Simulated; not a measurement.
# Ga_i (6-fold void) in AlGaN2 (P3m1): charge-transition levels and formation energies

Wanted: the transition levels of a self-interstitial in AlGaN2 (P3m1), from a cell of 72 host atoms with 1 Ga put in.

Program: an electronic-structure code. Level of theory: place-levels on PBEsol runs: charge-transition levels and formation energies with image-charge correction and potential alignment at the atomic sites. Results are calculated unless marked as measured.

### 1. The starting structure

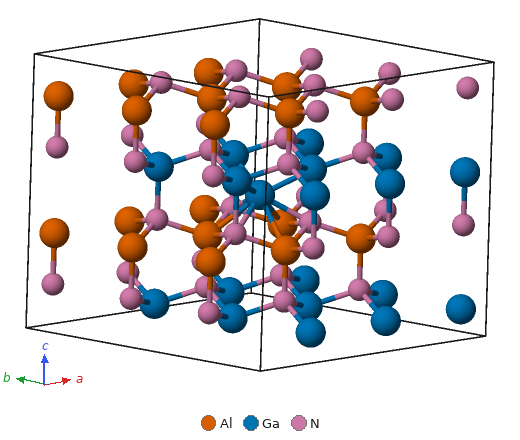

The cell as given, from a free direction (aluminium orange, gallium blue, nitrogen pink). Bonds to atoms that aren't drawn are left out.

The cell holds 73 atoms: 18 Al, 19 Ga and 36 N. Its edges and angles: a = 9.440 Å, b = 9.440 Å, c = 10.193 Å, α = 90.0°, β = 90.0°, γ = 120.0°. It derives from AlGaN2 (space group P3m1). Nearest the centre at fractional (0.111, 0.222, 0.152): Ga73 at 0.00 Å, N51 at 2.06 Å, N3 at 2.06 Å, N11 at 2.06 Å, Ga50 at 2.07 Å, Ga2 at 2.07 Å, Ga10 at 2.07 Å, Al5 at 2.39 Å.

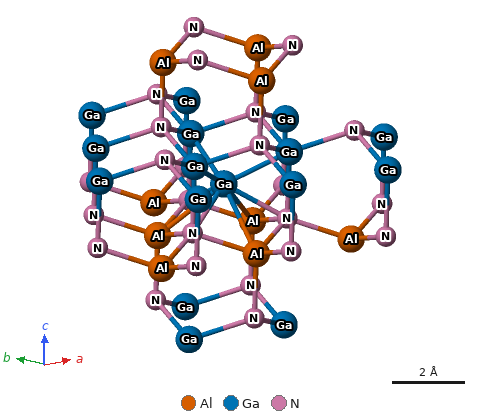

The atoms within 5 Å of the centre.

As a file:

```xyz
73
Lattice="9.4401 0.0000 0.0000 -4.7200 8.1753 0.0000 0.0000 0.0000 10.1926" Properties=species:S:1:pos:R:3 pbc="T T T"
Al    0.0000    0.0000    5.0939
Ga    1.5733    0.9084    2.5339
N     1.5733    0.9084    0.5736
N     0.0000    0.0000    3.1959
Al    0.0000    0.0000   10.1902
Ga    1.5733    0.9084    7.6302
N     1.5733    0.9084    5.6700
N     0.0000    0.0000    8.2923
Al   -1.5733    2.7251    5.0939
Ga    0.0000    3.6335    2.5339
N     0.0000    3.6335    0.5736
N    -1.5733    2.7251    3.1959
Al   -1.5733    2.7251   10.1902
Ga    0.0000    3.6335    7.6302
N     0.0000    3.6335    5.6700
N    -1.5733    2.7251    8.2923
Al   -3.1467    5.4502    5.0939
Ga   -1.5733    6.3586    2.5339
N    -1.5733    6.3586    0.5736
N    -3.1467    5.4502    3.1959
Al   -3.1467    5.4502   10.1902
Ga   -1.5733    6.3586    7.6302
N    -1.5733    6.3586    5.6700
N    -3.1467    5.4502    8.2923
Al    3.1467    0.0000    5.0939
Ga    4.7200    0.9084    2.5339
N     4.7200    0.9084    0.5736
N     3.1467    0.0000    3.1959
Al    3.1467    0.0000   10.1902
Ga    4.7200    0.9084    7.6302
N     4.7200    0.9084    5.6700
N     3.1467    0.0000    8.2923
Al    1.5733    2.7251    5.0939
Ga    3.1467    3.6335    2.5339
N     3.1467    3.6335    0.5736
N     1.5733    2.7251    3.1959
Al    1.5733    2.7251   10.1902
Ga    3.1467    3.6335    7.6302
N     3.1467    3.6335    5.6700
N     1.5733    2.7251    8.2923
Al    0.0000    5.4502    5.0939
Ga    1.5733    6.3586    2.5339
N     1.5733    6.3586    0.5736
N     0.0000    5.4502    3.1959
Al    0.0000    5.4502   10.1902
Ga    1.5733    6.3586    7.6302
N     1.5733    6.3586    5.6700
N     0.0000    5.4502    8.2923
Al    6.2934    0.0000    5.0939
Ga    7.8667    0.9084    2.5339
N     7.8667    0.9084    0.5736
N     6.2934    0.0000    3.1959
Al    6.2934    0.0000   10.1902
Ga    7.8667    0.9084    7.6302
N     7.8667    0.9084    5.6700
N     6.2934    0.0000    8.2923
Al    4.7200    2.7251    5.0939
Ga    6.2934    3.6335    2.5339
N     6.2934    3.6335    0.5736
N     4.7200    2.7251    3.1959
Al    4.7200    2.7251   10.1902
Ga    6.2934    3.6335    7.6302
N     6.2934    3.6335    5.6700
N     4.7200    2.7251    8.2923
Al    3.1467    5.4502    5.0939
Ga    4.7200    6.3586    2.5339
N     4.7200    6.3586    0.5736
N     3.1467    5.4502    3.1959
Al    3.1467    5.4502   10.1902
Ga    4.7200    6.3586    7.6302
N     4.7200    6.3586    5.6700
N     3.1467    5.4502    8.2923
Ga    0.0000    1.8167    1.5518
```

Known beforehand: the electronic dielectric constant, (5.11, 5.11, 5.28), and the static one, (9.11, 9.11, 10.27), from a response run on this crystal (DFPT, PBEsol) at that run's own cell.

The cell's shortest repeat is 9.4 Å.

### 2. Charge states

Levels follow from differences of total energies between charge states, each relaxed by itself.

Random displacements of about 0.05 Å break the site symmetry at the start, so that the relaxation can reach a distorted minimum if there is one. Forces are taken at one point at (¼, ¼, ¼). The cell holds 1 electron fewer than the neutral one, with a uniform background that keeps it neutral on the whole.

The sampling was tested on the host first: at the k-points planned (1x1x1 shifted 0.25 0.25 0.25) its energy lies -0.020 eV an atom from the dense-mesh value, under the bound of 0.02 eV set for this test; that bounds the host's error, not the defect's.

One state's input; the others differ in charge, spin, start and seed, and in occupations where the table says so.

The input, qp1.relax/input.yaml:

```yaml
crystal:
  lattice:
    - [3.14668549, 0.0, 0.0]
    - [-1.57334275, 2.72510957, 0.0]
    - [0.0, 0.0, 5.09631801]
  atoms:
    - { symbol: Al, position: [0.0, 0.0, 0.99952902] }
    - { symbol: Ga, position: [0.66666667, 0.33333333, 0.4972043] }
    - { symbol: "N", position: [0.66666667, 0.33333333, 0.11255905] }
    - { symbol: "N", position: [0.0, 0.0, 0.62710764] }
  supercell: [3, 3, 2]
  defects:
    - { interstitial: { symbol: Ga, position: [0.111111, 0.222222, 0.152244] } }
total_charge: 1
basis:
  ecutwfc: 420
  xc_grid: 2
hamiltonian:
  xc: pbesol
kpoints:
  mp_grid: { grid: [1, 1, 1], shift: [0.25, 0.25, 0.25] }
scf:
  occupations: { method: fixed }
  max_iter: 80
output:
  forces: true
  charged_corrections: { epsilon: [5.11, 5.11, 5.28], static_epsilon: [9.11, 9.11, 10.27] }
relax:
  f_tol: 0.02
  max_steps: 80
  random_displacement: { amplitude: 0.05, seed: 457 }
checkpoint:
  write: "../qp1.relax.run"
  compress: false
  write_wavefunctions: true
  write_every: 100000
```

Run with:

```bash
$ dft run input.yaml --threads 4 --pin off --max-ram 7536MiB --backend cpu --events-out ev --progress --plain --runs-dir out
```

The relaxed structure is kept and the sampling changed to a 2×2×2 shifted mesh.

The run of this state that the levels use, under PBEsol:

The input, qp1.point/input.yaml:

```yaml
crystal:
  checkpoint: "../qp1.relax.run"
  host: checkpoint
total_charge: 1
basis:
  ecutwfc: 420
  xc_grid: 2
hamiltonian:
  xc: pbesol
kpoints:
  mp_grid: { grid: [2, 2, 2], shift: [0.5, 0.5, 0.5] }
scf:
  occupations: { method: fermi_dirac, width: 0.01 }
  max_iter: 80
output:
  forces: true
  eigenvalues: true
  charged_corrections:
    epsilon: [5.11, 5.11, 5.28]
    static_epsilon: [9.11, 9.11, 10.27]
    defect_position: [0.111111, 0.222222, 0.152244]
  eigenstates: { localisation: true }
  populations: true
  band_densities: [{ bands: [v1, v1] }, { bands: [c1, c1] }]
  write_density: true
  write_potential: true
  volumetric_format: npy
  elf: true
checkpoint:
  read: "../qp1.relax.run"
  write: "../qp1.point.run"
  compress: false
  write_wavefunctions: false
  write_every: 100000
```

Relaxations under PBEsol at one point at (¼, ¼, ¼); times on 4 threads of Arm Neoverse V1, shared host:

| charge | moment (μB) | occupations | outcome | steps | largest displacement against the far atoms (Å) | time |
| --- | --- | --- | --- | --- | --- | --- |
| 0 | 1 | fixed | converged | 12 | 0.53 | 4.7 min |
| +1 | 0 | fixed | converged | 11 | 0.66 | 2.2 min |
| +2 | 1 | fixed | converged | 9 | 0.66 | 3.8 min |
| +3 | 0 | fixed | converged | 8 | 0.30 | 99 s |

Single points under PBEsol at a 2×2×2 shifted mesh; times on 4 threads of Arm Neoverse V1, shared host:

| charge | moment (μB) | occupations | outcome | time |
| --- | --- | --- | --- | --- |
| 0 | 1 | fermi-dirac | converged | 3.2 min |
| +1 | 0 | fermi-dirac | converged | 100 s |
| +2 | 1 | fermi-dirac | converged | 3.1 min |
| +3 | 0 | fermi-dirac | converged | 95 s |

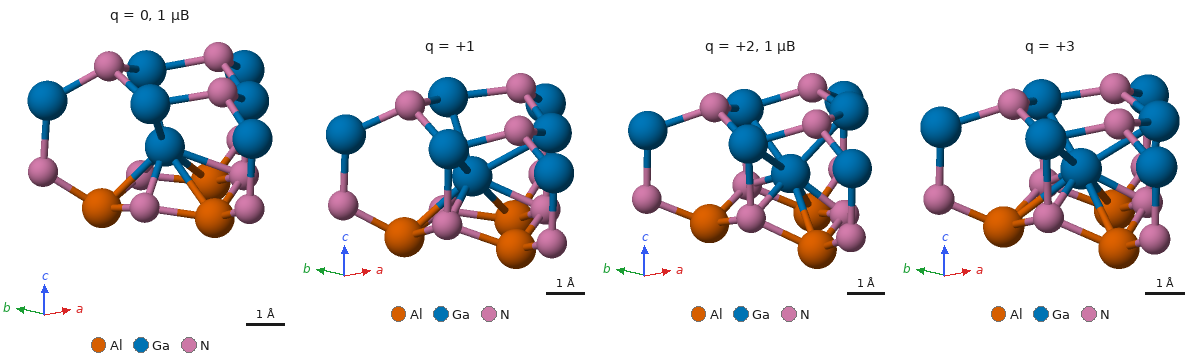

The structures near the centre after relaxation with PBEsol, by charge.

Distances (Å) from Ga73 to the nearest atoms after relaxation with PBEsol:

| charge | moment (μB) | 1. | 2. | 3. | 4. | 5. | 6. |
| --- | --- | --- | --- | --- | --- | --- | --- |
| 0 | 1 | N 2.02 | N 2.03 | N 2.28 | Ga 2.32 | Ga 2.32 | Al 2.40 |
| +1 | 0 | N 1.90 | N 2.14 | N 2.14 | Ga 2.26 | Al 2.43 | Al 2.43 |
| +2 | 1 | N 1.89 | N 2.06 | N 2.06 | Ga 2.38 | Ga 2.45 | Ga 2.46 |
| +3 | 0 | N 1.95 | N 1.95 | N 1.95 | Ga 2.38 | Ga 2.39 | Ga 2.39 |

### 3. Levels against the band edges, PBEsol

A charged cell interacts with its images and the background, and its potential has another zero than the host's. place-levels removes the first by a point-charge model, screened by the static dielectric constant since the ions have relaxed around the charge, and the second by comparing potentials at atoms far from the defect.

The host is a run of the defect-free crystal in the same cutoffs, grids and k-points, so that basis and sampling errors cancel in part in the differences. Its band edges come from a run of the primitive cell that searches the zone for them. The host is run in a cell of 36 atoms on a matching mesh. Chemical potentials are energies per atom of Ga (alpha-Ga (Cmce)), run with the same functional and cutoff.

The input, levels.point.yaml:

```yaml
host:
  run: host.point.run
  levels_from: { run: edges.point.run }
states: [q0_M1.point.run, qp1.point.run, qp2_M1.point.run, qp3.point.run]
geometry_from:
  q0_M1.point.run: q0_M1.relax.run
  qp1.point.run: qp1.relax.run
  qp2_M1.point.run: qp2_M1.relax.run
  qp3.point.run: qp3.relax.run
  host.point.run: host.relax.run
chemical_potentials:
  Ga:
    energy: -3743.200989
    dataset: "<sha256 of the dataset>"
epsilon: [5.11, 5.11, 5.28]
static_epsilon: [9.11, 9.11, 10.27]
vertical:
  - { from: qp1.point.run, to: qp1.point_neutral.run }
  - { from: qp2_M1.point.run, to: qp2_M1.point_neutral.run }
  - { from: qp3.point.run, to: qp3.point_neutral.run }
```

Run with:

```bash
$ dft place-levels levels.point.yaml -- --threads 4 --pin off --max-ram 7536MiB
```

Numbers of over 12 decimals in the logs are rounded to 6 here.

The program printed:

```text
[... repeated set-up lines and file paths are left out, and long positions are rounded to six places ...]
(+3/+2) 1.149 eV above the valence edge, 1.666 eV under the conduction edge
(+2/+1) 1.394 eV above the valence edge, 1.421 eV under the conduction edge
(+1/0) 3.187 eV above the valence edge (+3.339 eV without the band-filling correction), in the conduction band
formation energy of charge +3: +2.934 eV with the Fermi level at the valence edge
formation energy of charge +2: +4.083 eV with the Fermi level at the valence edge
formation energy of charge +1: +5.477 eV with the Fermi level at the valence edge
formation energy of charge 0: +8.664 eV with the Fermi level at the valence edge
vertical +1 to 0: no energy, since no alignment is typed
  the change from vertical[0].from (qp1.point.run) to vertical[0].to (qp1.point_neutral.run): by its potential at epsilon [5.11, 5.11, 5.28] it stands at 0.168 0.208 0.159, with an rms radius of about 4.4 Å (2.4 2.5 2.7 Å across the planes of the cell's [...]
vertical +2 to 0: no energy, since no alignment is typed
  the change from vertical[1].from (qp2_M1.point.run) to vertical[1].to (qp2_M1.point_neutral.run): by its potential at epsilon [5.11, 5.11, 5.28] it stands at 0.147 0.187 0.183, with an rms radius of about 3.7 Å (2.0 2.0 2.4 Å across the planes of the cell's [...]
vertical +3 to 0: no energy, since no alignment is typed
  the change from vertical[2].from (qp3.point.run) to vertical[2].to (qp3.point_neutral.run): by its potential at epsilon [5.11, 5.11, 5.28] it stands at 0.117 0.216 0.186, with an rms radius of about 3.7 Å (2.1 2.1 2.3 Å across the planes of the cell's [...]
  edges by pbesol of host.levels_from (edges.point.run), its mesh sampled to repeats of 30.58 Å (the valence edge +0.089 eV and the conduction edge -0.757 eV from those of the host's own run), gap 2.815 eV; the host is sampled to repeats of 18.88 Å
  the defect's cells are sampled to repeats of 18.88 Å, like sampling
  charge +3: -94283.4787 eV with its correction of +2.873 eV, at epsilon [9.11, 9.11, 10.27], aligned at sites: +0.2535 eV, mean over 36 atomic sites at or beyond 4.72 Å from the defect at [0.1111, 0.2222, 0.1522], with +0.000000 for the charge's moments and [...]
  charge +2: -94273.9130 eV with its correction of +1.460 eV, at epsilon [9.11, 9.11, 10.27], aligned at sites: +0.2608 eV, mean over 36 atomic sites at or beyond 4.72 Å from the defect at [0.1111, 0.2222, 0.1522], with +0.000000 for the charge's moments and [...]
  charge +1: -94264.1016 eV with its correction of +0.514 eV, at epsilon [9.11, 9.11, 10.27], aligned at sites: +0.2796 eV, mean over 36 atomic sites at or beyond 4.72 Å from the defect at [0.1111, 0.2222, 0.1522], with +0.000250 for the charge's moments and [...]
  charge 0: +0.000 eV for its dipole among its images, +0.042 omitted
  of states[3] (qp3.point.run): it parts from the run at its places by a charge that spreads by about 2.1 Å along one vector (1.4 Å or more is wide), by its potential at epsilon [5.11, 5.11, 5.28], taken for that of held ions (one typed too small widens it), [...]
  of states[2] (qp2_M1.point.run): it parts from the run at its places by a charge that spreads by about 2 Å along one vector (1.4 Å or more is wide), by its potential at epsilon [5.11, 5.11, 5.28], taken for that of held ions (one typed too small widens it), [...]
  of states[1] (qp1.point.run): it parts from the run at its places by a charge that spreads by about 2.5 Å along one vector (1.4 Å or more is wide), by its potential at epsilon [5.11, 5.11, 5.28], taken for that of held ions (one typed too small widens it), [...]
  of states[0] (q0_M1.point.run): a band-filling correction moves a carrier to the host's band edge, which changes its energy by -0.152 eV; [...]
  of vertical[0].from (qp1.point.run): its displacements don't fall off away from the defect: farther atoms stand 0.044 Å off the host's places. [...]
  of vertical[0].to (qp1.point_neutral.run): its displacements don't fall off away from the defect: farther atoms stand 0.044 Å off the host's places. [...]
  of vertical[1].from (qp2_M1.point.run): its displacements don't fall off away from the defect: farther atoms stand 0.04 Å off the host's places. [...]
  vertical[1].to (qp2_M1.point_neutral.run): levels filled in part (TS 0.003 eV): its energy is of no whole electron's
  of vertical[1].to (qp2_M1.point_neutral.run): its displacements don't fall off away from the defect: farther atoms stand 0.04 Å off the host's places. [...]
  of vertical[2].from (qp3.point.run): its displacements don't fall off away from the defect: farther atoms stand 0.046 Å off the host's places. [...]
  vertical[2].to (qp3.point_neutral.run): levels filled in part (TS 0.004 eV): its energy is of no whole electron's
  of vertical[2].to (qp3.point_neutral.run): its displacements don't fall off away from the defect: farther atoms stand 0.046 Å off the host's places. [...]
```

The job ended after 0.57 s (4 threads of Arm Neoverse V1, shared host).

Levels between the charges placed, in eV above the valence top:

|  | gap (eV) | (+3/+2) | (+2/+1) | (+1/0) |
| --- | --- | --- | --- | --- |
| PBEsol | 2.82 | 1.15 | 1.39 | 3.19 |

Corrections by state:

| charge | moment (μB) | image terms and alignment (eV) | band filling (eV) | ε used | over the lowest of its charge, as the program ranks them, band filling apart (eV) |
| --- | --- | --- | --- | --- | --- |
| +3 | 0.0 | 2.873 | - | principal values (9.11, 9.11, 10.27) | 0.000 |
| +2 | 1.0 | 1.460 | - | principal values (9.11, 9.11, 10.27) | 0.000 |
| +1 | 0.0 | 0.514 | - | principal values (9.11, 9.11, 10.27) | 0.000 |
| 0 | 1.0 | 0.000 | -0.152 | - | 0.000 |

The charged structures listed were also run neutral, and place-levels reads from each pair, by the potential or the spins, how wide the charge is by which they differ; that can be the carrier of either run.

| charge | rms radius (Å) | spread where it is widest against the cell (Å) | wide from (Å) | reading |
| --- | --- | --- | --- | --- |
| +3 | 3.7 | 2.07 | 1.42 | wide |
| +2 | 3.7 | 1.98 | 1.42 | wide |
| +1 | 4.4 | 2.48 | 1.42 | wide |

The neutral runs of these pairs need not share the spin of the lowest neutral state, and very wide values only mean spread over the cell.

From the program's caveats on the states, each cut to its opening words:

- charge +3: it parts from the run at its places by a charge that spreads by about 2.1 Å along one vector (1.4 Å or more is wide), by its potential at epsilon [5.11, 5.11, [...]
- charge +3: its alignment with the host at atomic sites is doubtful: the mean over the far sites moves by -0.0579 eV from their farther parts to their nearer, more than [...]
- charge +3: its displacements don't fall off away from the defect: farther atoms stand 0.046 Å off the host's places
- charge +2 (1 μB): it parts from the run at its places by a charge that spreads by about 2 Å along one vector (1.4 Å or more is wide), by its potential at epsilon [5.11, 5.11, [...]
- charge +2 (1 μB): its displacements don't fall off away from the defect: farther atoms stand 0.04 Å off the host's places
- charge +1: it parts from the run at its places by a charge that spreads by about 2.5 Å along one vector (1.4 Å or more is wide), by its potential at epsilon [5.11, 5.11, [...]
- charge +1: its displacements don't fall off away from the defect: farther atoms stand 0.044 Å off the host's places
- charge 0 (1 μB): a band-filling correction moves a carrier to the host's band edge, which changes its energy by -0.152 eV
- charge 0 (1 μB): its alignment with the host at atomic sites is doubtful: the mean over the far sites moves by -0.0530 eV from their farther parts to their nearer, more than [...]
- charge 0 (1 μB): its displacements don't fall off away from the defect: farther atoms stand 0.052 Å off the host's places

Chemical potentials of the elements' reference phases, run alike. Formation energy by charge state (elemental references; gap 2.82 eV):

| charge | at valence top (eV) | at conduction bottom (eV) | correction included (eV) |
| --- | --- | --- | --- |
| +3 | 2.93 | 11.38 | 2.87 |
| +2 | 4.08 | 9.71 | 1.46 |
| +1 | 5.48 | 8.29 | 0.51 |
| 0 | 8.66 | 8.66 | -0.15 |

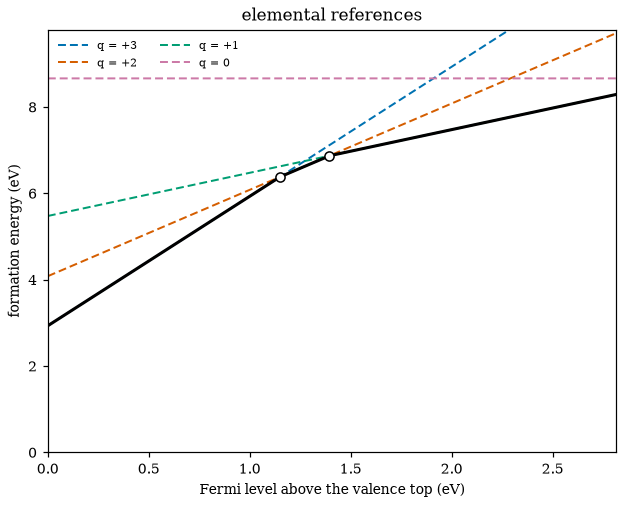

Formation energy against Fermi level; the thick line follows the lowest charge state and circles mark the transition levels.

The charge transition levels (eV, zero at the valence-band top of the host):

|  | conduction bottom | valence top |
| --- | --- | --- |
| Ga_i (6-fold void) | 2.82 | 0.00 |

|  | level | energy (eV) |
| --- | --- | --- |
| Ga_i (6-fold void) | (+3/+2) | 1.15 |
| Ga_i (6-fold void) | (+2/+1) | 1.39 |
| Ga_i (6-fold void) | (+1/0) | 3.19 |

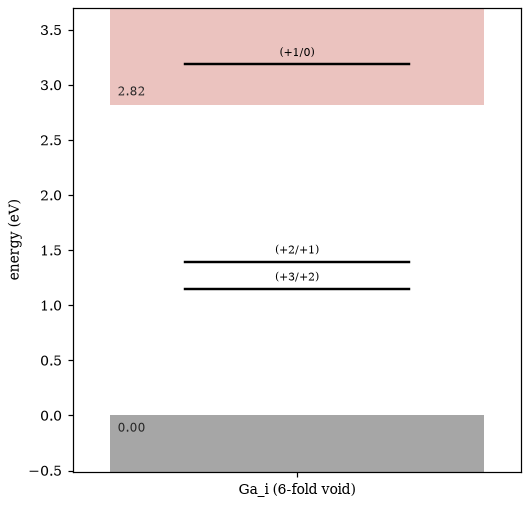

Charge transition levels. Shaded: valence and conduction bands.

(Part 1 of 2 ends here.)

[Logs are printed without paths, hosts, clocks, repeated set-up lines and the standing remarks that a program may print on its own settings, such as how far it seeks lower states.]

[Hosts, paths, dates, database ids (printed as entryN), source tags and the programs' standing remarks are cut or masked in the printed files.]

[Where a table of states has a column of steps, it counts the stored structures, which are thinned; the runs took as many ionic steps or more.]

[A defect's name tells the site on which it was built; relaxed atoms can leave that site.]

[For some hosts the program warned that the k-mesh of the response run may be too coarse for force constants and the static dielectric constant; such warnings are not shown here.]
